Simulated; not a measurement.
## Bands by layer and vacuum level of monolayer T-ZrS2, strain +5 %

Aim: the bands that angle-resolved photoemission would see on monolayer T-ZrS2, strain +5 %, and the vacuum level.

Method: DFT, PBEsol, plane-wave PAW, scalar-relativistic; PAW set soft_1.

## 1. Set-up

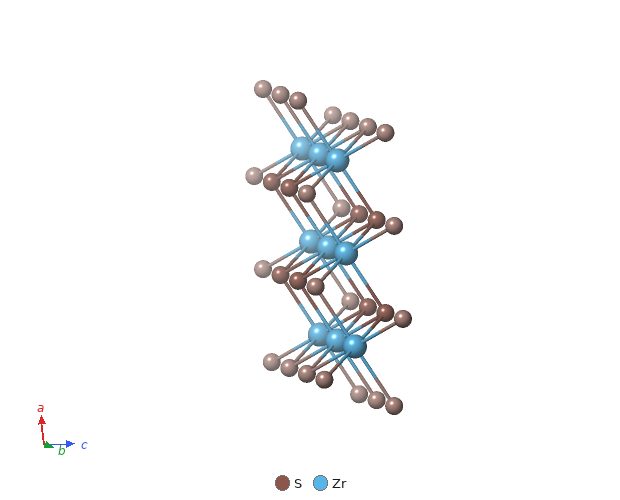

The cell as given, from the side, with the c axis across the page (sulfur brown, zirconium blue). 2×2×1 cells are drawn. Some periodic images of atoms are drawn too.

The cell holds 3 atoms: 2 S and 1 Zr. Its edges and angles: a = 3.811 Å, b = 3.811 Å, c = 17.916 Å, α = 90.0°, β = 90.0°, γ = 120.0°. It derives from ZrS2. How the cell was made: sheets cut from a layered crystal; 1 sheet; biaxial strain (%): 5. Regions: L1, 1 atom (1 S); L2, 1 atom (1 Zr); L3, 1 atom (1 S). Vacuum lies along c.

## 2. Relaxation

Levels and vacuum steps follow bond lengths, so the atoms are relaxed first. A dispersion term is on.

File input.yaml:

```yaml
crystal:
  lattice:
    - [3.811498993, 0.0, 0.0]
    - [-1.905749496, 3.3008549543, 0.0]
    - [0.0, 0.0, 17.91564]
  atoms:
    - { symbol: S, position: [0.333333333, 0.666666667, 0.58137136] }
    - { symbol: Zr, position: [0.0, 0.0, 0.5] }
    - { symbol: S, position: [0.666666667, 0.333333333, 0.41862864] }
kpoints:
  mp_grid: { grid: [6, 6, 1] }
scf:
  occupations: { method: fermi_dirac, width: 0.02 }
  n_extra_bands: 8
hamiltonian:
  xc: pbesol
  pseudopotentials: { kind: paw, paw: { folder: soft_1 }, xc_functional: pbe }
  dispersion: d3bj
output:
  forces: true
  write_potential: true
  volumetric_format: []
relax:
  f_tol: 0.03
  max_steps: 45
```

Started as:

```bash
$ dft run input.yaml --threads 4 --pin off --max-ram 11264MiB --backend cpu --events-out ev --progress --plain --runs-dir out
```

Numbers of over 12 decimals in the logs are rounded to 6 here.

The program printed:

```text
scf.n_extra_bands = 8 over 12 filled bands (N_el = 24.0): the run solves 20 bands
Engine: dft, x86_64-unknown-linux-gnu
Pseudopotentials: kind: paw
Pseudopotential: S, paw, valence charge 6, recommended cutoff 420 eV (normal), soft_1/S.paw
Pseudopotential: Zr, paw, valence charge 12, recommended cutoff 420 eV (normal), soft_1/Zr.paw
Functional definition: PBEsol
  exchange = pbesol_x
  correlation = pbesol_c
Crystal: 3 atoms, lattice volume = 225.400 Å³
Basis set: ecut = 420 eV, 4415 PW (Γ), exchange–correlation on 54×54×240 points (8 copies of the dense FFT grid, shifted against one another)
Bands: 20, of which v1, the nominal top of the filled ones, is band 12 counted from 1 (11 counted from 0)
Symmetry: 12 space group operations
Space group: P-3m1 (ITA 164), of the structure as read, at distance tolerance 6.1e-5 Å
k-points: 7 of 36
Non-local potential: S, projectors of the file, l = 0: 2, l = 1: 2, l = 2: 1
Non-local potential: Zr, projectors of the file, l = 0: 3, l = 1: 2, l = 2: 2, l = 3: 1
PAW form: soft (Blöchl's): semilocal exchange-correlation on the pseudo side does not see the compensation charge
PAW frozen core: S, regenerated for the run's functional, and the local potential with it (the file was generated under x = pbe(κ = 0.804, μ = 0.219515), c = pbe(β = 0.066725))
PAW frozen core: Zr, regenerated for the run's functional, and the local potential with it (the file was generated under x = pbe(κ = 0.804, μ = 0.219515), c = pbe(β = 0.066725))
PAW one-centre angular grid: S, 110 points (default); XC on 64 Gauss nodes
PAW one-centre angular grid: Zr, 590 points (default); XC on 64 Gauss nodes
Initial density: superposition of atomic densities (neutral atoms: chi_scale 0, normalization atom)
Initial wavefunctions: pseudopotential atomic-orbital guess
Functional: x = pbesol(κ = 0.804, μ = 0.123457), c = pbesol(β = 0.046)
SCF iter   1: F=—  HF=-5904.352203 eV  |F-HF|=—  |Δ(HF+E_count)|=         —  Δρ=2.83e-2  dr2=3.21e0  ethr=3.10e-3  ⟨swp⟩=9.7  Hψ=1023  notcnv=0
preconditioner: auto → none  [insulator: Δε(μ)=2.296 eV  Ē_g=10.008 eV  σ=0.020 eV  W_gap=1.00  n_scr=10 (ndim 8)  ℏωp=9.9 eV  f_vac=0.626  D(μ)=0.00/eV (n_scr^D=0)  ε∞_Penn≈2.0]
SCF iter   2: F=—  HF=-5903.828038 eV  |F-HF|=—  |Δ(HF+E_count)|=   5.24e-1  Δρ=2.05e-2  dr2=2.28e0  ethr=3.10e-3  ⟨swp⟩=4.7  Hψ=436  notcnv=0  defer=17
SCF iter   3: F=—  HF=-5903.492967 eV  |F-HF|=—  |Δ(HF+E_count)|=   3.35e-1  Δρ=8.75e-3  dr2=3.48e-1  ethr=3.10e-3  ⟨swp⟩=3.7  Hψ=298  notcnv=0  defer=17
SCF iter   4: F=—  HF=-5903.434187 eV  |F-HF|=—  |Δ(HF+E_count)|=   5.88e-2  Δρ=4.28e-3  dr2=3.27e-2  ethr=1.45e-3  ⟨swp⟩=2.3  Hψ=236  notcnv=0  defer=17
SCF iter   5: F=—  HF=-5903.431860 eV  |F-HF|=—  |Δ(HF+E_count)|=   2.33e-3  Δρ=5.32e-4  dr2=1.68e-3  ethr=1.36e-4  ⟨swp⟩=3.6  Hψ=229  notcnv=0  defer=18
SCF iter   6: F=—  HF=-5903.431665 eV  |F-HF|=—  |Δ(HF+E_count)|=   1.95e-4  Δρ=2.04e-4  dr2=2.29e-4  ethr=6.99e-6  ⟨swp⟩=2.0  Hψ=181  notcnv=0  defer=18
SCF iter   7: F=-5903.431626 eV  HF=-5903.431626 eV  |F-HF|=2.74e-8  |Δ(HF+E_count)|=   3.91e-5  Δρ=2.26e-5  dr2=6.17e-7  ethr=9.38e-8  ⟨swp⟩=11.6  Hψ=1110  notcnv=0
SCF 1 converged in 7 iterations: F = -5903.431626 eV  dr2 = 6.17e-7
  greatest PAW one-centre occupation: 0.995 electrons in one spin orbital (limit 2), on the Zr atom at site 1 (counted from 0), in its partial waves of l = 0
relax step   1: F+E_penalty+E_count = -5903.43162625 eV  Δ(F+E_penalty+E_count) = +0.000e0 eV  max|allowed force component| = 9.493e-1 eV/Å  Δτ_max = 0.0000 Å  (7 SCF iters, dr2 threshold 2.25e-5 eV, accepted)
Initial density: handed on by an earlier stage of this run
Initial wavefunctions: those handed on with the density
iter 1 solved again at ethr=8.33e-4 eV; its pass at ethr=3.10e-3 eV (dr2=2.00e-1 eV) is discarded
SCF iter   1: F=—  HF=-5903.503426 eV  |F-HF|=—  |Δ(HF+E_count)|=         —  Δρ=5.59e-3  dr2=2.44e-1  ethr=8.33e-4  ⟨swp⟩=1.0  Hψ=761  notcnv=0  defer=17
eigensolver tolerance schedule calibrated: the retry pair's looser diagonalisation under-reported the residual by θ = 0.18 (0.32/decade); ethr = c·dr2/N_el runs at the constant in force after the calibration composes with the one it found (an armed cap, an earlier calibration), c = 9.9e-3
preconditioner: auto → none  [insulator: Δε(μ)=1.384 eV  Ē_g=9.636 eV  σ=0.020 eV  W_gap=1.00  n_scr=10 (ndim 8)  ℏωp=9.9 eV  f_vac=0.662  D(μ)=0.00/eV (n_scr^D=0)  ε∞_Penn≈2.1]
SCF iter   2: F=—  HF=-5903.497187 eV  |F-HF|=—  |Δ(HF+E_count)|=   6.24e-3  Δρ=5.44e-3  dr2=2.20e-1  ethr=1.01e-4  ⟨swp⟩=5.4  Hψ=380  notcnv=0  defer=17
SCF iter   3: F=—  HF=-5903.446948 eV  |F-HF|=—  |Δ(HF+E_count)|=   5.02e-2  Δρ=1.27e-3  dr2=2.71e-3  ethr=9.12e-5  ⟨swp⟩=4.0  Hψ=379  notcnv=0  defer=19
SCF iter   4: F=—  HF=-5903.446480 eV  |F-HF|=—  |Δ(HF+E_count)|=   4.68e-4  Δρ=3.87e-4  dr2=2.21e-4  ethr=1.12e-6  ⟨swp⟩=3.0  Hψ=249  notcnv=0  defer=19
SCF iter   5: F=-5903.446468 eV  HF=-5903.446469 eV  |F-HF|=1.24e-6  |Δ(HF+E_count)|=   1.08e-5  Δρ=7.71e-5  dr2=7.91e-6  ethr=2.33e-8  ⟨swp⟩=11.4  Hψ=1102  notcnv=0
SCF 2 converged in 5 iterations: F = -5903.446468 eV  dr2 = 7.91e-6
relax step   2: F+E_penalty+E_count = -5903.44646793 eV  Δ(F+E_penalty+E_count) = -1.484e-2 eV  max|allowed force component| = 9.145e-1 eV/Å  Δτ_max = 0.1950 Å  (5 SCF iters, dr2 threshold 5.63e-5 eV, accepted)
SCF iter   1: F=—  HF=-5903.541122 eV  |F-HF|=—  |Δ(HF+E_count)|=         —  Δρ=2.57e-3  dr2=5.50e-2  ethr=1.83e-3  ⟨swp⟩=4.1  Hψ=442  notcnv=0  defer=18
preconditioner: auto → none  [insulator: Δε(μ)=1.644 eV  Ē_g=9.480 eV  σ=0.020 eV  W_gap=1.00  n_scr=10 (ndim 8)  ℏωp=9.9 eV  f_vac=0.652  D(μ)=0.00/eV (n_scr^D=0)  ε∞_Penn≈2.1]
SCF iter   2: F=—  HF=-5903.544093 eV  |F-HF|=—  |Δ(HF+E_count)|=   2.97e-3  Δρ=2.98e-3  dr2=7.15e-2  ethr=2.29e-4  ⟨swp⟩=4.1  Hψ=361  notcnv=0  defer=17
SCF iter   3: F=—  HF=-5903.529351 eV  |F-HF|=—  |Δ(HF+E_count)|=   1.47e-2  Δρ=5.76e-4  dr2=7.93e-4  ethr=2.29e-4  ⟨swp⟩=2.7  Hψ=211  notcnv=0  defer=17
SCF iter   4: F=—  HF=-5903.529358 eV  |F-HF|=—  |Δ(HF+E_count)|=   6.99e-6  Δρ=2.14e-4  dr2=9.26e-5  ethr=3.31e-6  ⟨swp⟩=3.0  Hψ=224  notcnv=0  defer=17
SCF iter   5: F=-5903.529342 eV  HF=-5903.529344 eV  |F-HF|=1.28e-6  |Δ(HF+E_count)|=   1.43e-5  Δρ=5.07e-5  dr2=3.69e-6  ethr=2.18e-7  ⟨swp⟩=13.1  Hψ=1061  notcnv=0
SCF 3 converged in 5 iterations: F = -5903.529342 eV  dr2 = 3.69e-6
relax step   3: F+E_penalty+E_count = -5903.52934241 eV  Δ(F+E_penalty+E_count) = -8.287e-2 eV  max|allowed force component| = 9.481e-2 eV/Å  Δτ_max = 0.0827 Å  (5 SCF iters, dr2 threshold 5.23e-5 eV, accepted)
SCF iter   1: F=—  HF=-5903.530381 eV  |F-HF|=—  |Δ(HF+E_count)|=         —  Δρ=3.34e-4  dr2=8.28e-4  ethr=3.51e-5  ⟨swp⟩=3.0  Hψ=365  notcnv=0  defer=18
preconditioner: auto → none  [insulator: Δε(μ)=1.568 eV  Ē_g=9.447 eV  σ=0.020 eV  W_gap=1.00  n_scr=10 (ndim 8)  ℏωp=9.9 eV  f_vac=0.651  D(μ)=0.00/eV (n_scr^D=0)  ε∞_Penn≈2.1]
SCF iter   2: F=—  HF=-5903.530417 eV  |F-HF|=—  |Δ(HF+E_count)|=   3.61e-5  Δρ=3.54e-4  dr2=1.01e-3  ethr=3.45e-6  ⟨swp⟩=2.7  Hψ=302  notcnv=0  defer=18
SCF iter   3: F=—  HF=-5903.530207 eV  |F-HF|=—  |Δ(HF+E_count)|=   2.10e-4  Δρ=7.71e-5  dr2=1.17e-5  ethr=3.45e-6  ⟨swp⟩=2.0  Hψ=157  notcnv=0  defer=18
SCF iter   4: F=—  HF=-5903.530266 eV  |F-HF|=—  |Δ(HF+E_count)|=   5.91e-5  Δρ=2.77e-5  dr2=1.52e-6  ethr=4.86e-8  ⟨swp⟩=2.0  Hψ=173  notcnv=0  defer=18
SCF iter   5: F=-5903.530265 eV  HF=-5903.530265 eV  |F-HF|=2.26e-8  |Δ(HF+E_count)|=   2.21e-7  Δρ=5.05e-6  dr2=4.78e-8  ethr=4.17e-10  ⟨swp⟩=9.9  Hψ=962  notcnv=0
SCF 4 converged in 5 iterations: F = -5903.530265 eV  dr2 = 4.78e-8
relax step   4: F+E_penalty+E_count = -5903.53026547 eV  Δ(F+E_penalty+E_count) = -9.231e-4 eV  max|allowed force component| = 4.154e-3 eV/Å  Δτ_max = 0.0102 Å  (5 SCF iters, accepted)
NSCF: frozen V_eff on 7 k-points
the band table was solved once a step of the walk had ended and its energy, with any forces and stress, was formed, with the checks that follow a solve (1281 applications of the Hamiltonian). They found nothing against the state; the energy, forces and stress were not computed again (output.eigenvalues in the input reference)
SCF converged after 5 iterations
Free energy (F): -5903.530265 eV
Harris-Foulkes:  -5903.530265 eV  (|F-HF|=2.26e-8)
Internal energy: -5903.530265 eV  (E = F + TS)
E sigma→0 (E₀):  -5903.530265 eV
Fermi energy:    -1.813725 eV
--- Per-component energies (eV) ---
  E_band       = -389.227364
  E_kinetic    = 523.769069
  E_local      = -8623.142443  (includes V_loc(G=0)·N_el)
  E_nonlocal   = 143.245283
  E_hartree    = 4013.566737
  E_xc         = -328.914772
  E_vxc        = -346.381147  (∫ρ·V_xc dr)
  E_paw        = -4093.627070  (= ΣΔE_a)
  E_vpaw       = -113.858448  (= ΣTr[D̂ρ^β])
  E_aug_tail   = -0.000023  (compensation charges beyond the density's cutoff)
  E_ewald      = 2461.827223
  E_disp       = -0.543887  (pairwise vdW)
  E_core_change = 0.289620  (= ΣΔE_core)
  E_smearing   = -0.000000  (= −TS)
  E_closure    = -0.000000  (closes the sum)
  Σ components = -5903.530265   (vs F -5903.530265, Δ=0.00e0)
--- Forces (eV/Å), atoms counted from 1 ---
  atom   1  S      0.00000000    -0.00000000    -0.00415395
  atom   2  Zr     0.00000000     0.00000000     0.00000000
  atom   3  S      0.00000000     0.00000000     0.00415395
  max |Σ_I F_I| component: 1.85e-17 eV/Å
--- Band table (eV; the first three rows and the last of 7) ---
  k-point 0: bands = [... 8 lower, -5.3427, -3.0386, -2.5908, -2.5908, -0.9345, -0.9345, 0.3087, 2.9198, ... 4 higher]
  k-point 1: bands = [... 8 lower, -5.1713, -3.8324, -3.1335, -2.6797, -0.7923, -0.2464, 0.5881, 1.9899, ... 4 higher]
  k-point 2: bands = [... 8 lower, -4.9137, -4.5685, -3.5851, -2.9686, -0.9328, 0.3857, 0.7296, 2.4408, ... 4 higher]
  k-point 6: bands = [... 8 lower, -5.5304, -4.0285, -4.0285, -3.8340, -0.4865, 0.5898, 0.5898, 2.6399, ... 4 higher]
--- Relaxed structure (4 steps of the walk, 4 accepted, 0 SCFs on fresh bases) ---
  F+E_penalty+E_count = -5903.53026547 eV   max|allowed force component| = 4.154e-3 eV/Å
  atoms:
    - { symbol: S, position: [0.333333, 0.666667, 0.575672] }
    - { symbol: Zr, position: [0, 0, 0.5] }
    - { symbol: S, position: [0.666667, 0.333333, 0.424328] }
```

Elapsed: 1.7 s, on 4 threads of Intel Xeon Platinum 8375C at 2.90GHz (Ice Lake), shared host; peak memory 0.52 GiB; 5.8 s of CPU time.

The steps of the relaxation:

```csv
step,energy less that of the first step (eV),largest force component (eV/Å)
1,0.0000,0.9493
2,-0.0148,0.9145
3,-0.0977,0.0948
4,-0.0986,0.0042
```

The run keeps the 12 symmetry operations that it works with, so distortions that break them were not tested.

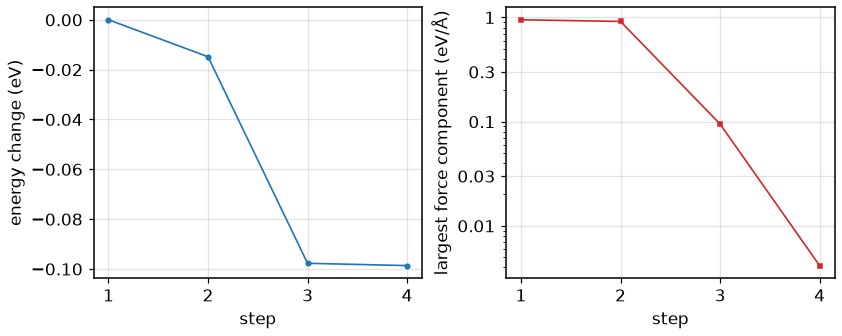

Energy and largest force along the relaxation.

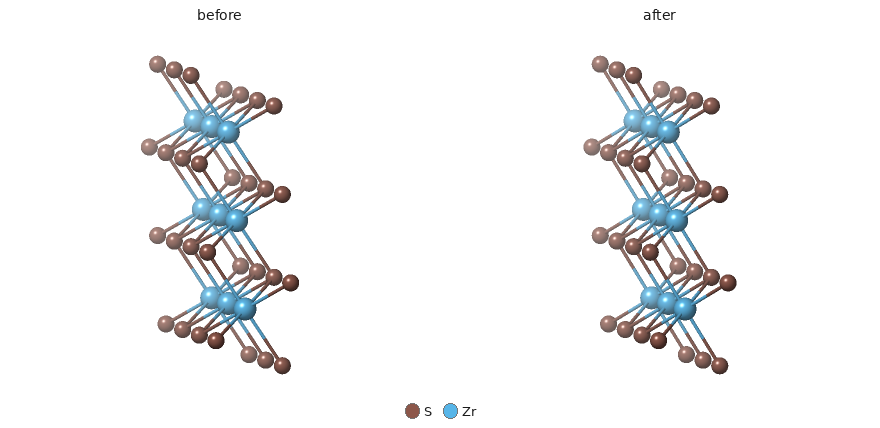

The structure before and after the relaxation, drawn at the same scale.

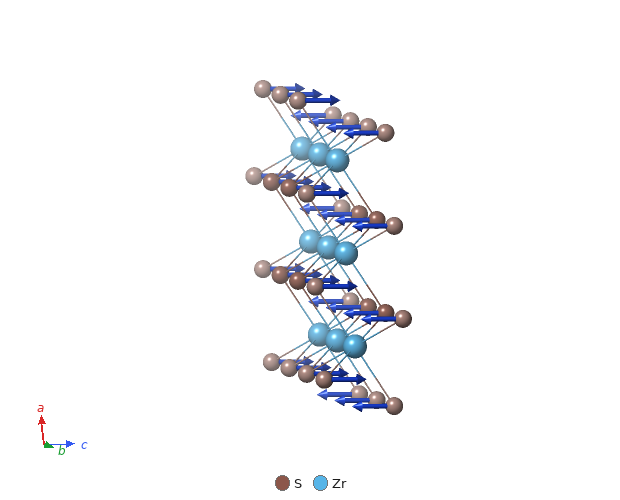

Displacements in the relaxation, exaggerated; the longest in the cell stands for 0.10 Å. 2×2×1 cells are drawn. Some periodic images of atoms are drawn too.

The atoms that moved most (Å):

| atom | dx | dy | dz | length |
| --- | --- | --- | --- | --- |
| S3 | 0.000 | 0.000 | 0.102 | 0.102 |
| S1 | 0.000 | 0.000 | -0.102 | 0.102 |

Final coordinates:

```cif
data_structure
_symmetry_space_group_name_H-M 'P 1'
_symmetry_Int_Tables_number 1
_cell_length_a 3.8115
_cell_length_b 3.8115
_cell_length_c 17.9156
_cell_angle_alpha 90.000
_cell_angle_beta 90.000
_cell_angle_gamma 120.000
_cell_volume 225.40
loop_
_atom_site_label
_atom_site_type_symbol
_atom_site_fract_x
_atom_site_fract_y
_atom_site_fract_z
_atom_site_occupancy
S1 S 0.33333 0.66667 0.57567 1
Zr2 Zr 0.00000 0.00000 0.50000 1
S3 S 0.66667 0.33333 0.42433 1
```

This step gave:

```
free energy                                                         : -5903.5303 eV
Fermi energy                                                        : -1.814 eV
symmetry operations                                                 : 12
gap on the k-mesh                                                   : 1.562 eV
ionisation potential, upper face                                    : 6.646 eV
upper vacuum level less the lowest empty level (Kohn–Sham affinity) : 5.084 eV
ionisation potential, lower face                                    : 6.646 eV
```

The relaxation ends 33 meV an atom lower, with a largest force component of 0.0042 eV/Å.

(Continued in part 2 of 2.)

[Logs are printed without paths, hosts, clocks, repeated set-up lines and the standing remarks that a program may print on its own settings, such as how far it seeks lower states.]

[Hosts, paths, dates, database ids (printed as entryN), source tags and the programs' standing remarks are cut or masked in the printed files.]

[Maps of the electrostatic potential energy from the program leave out the sawtooth potential of an applied field or a dipole correction, so their vacuum need not be flat; work functions include it.]
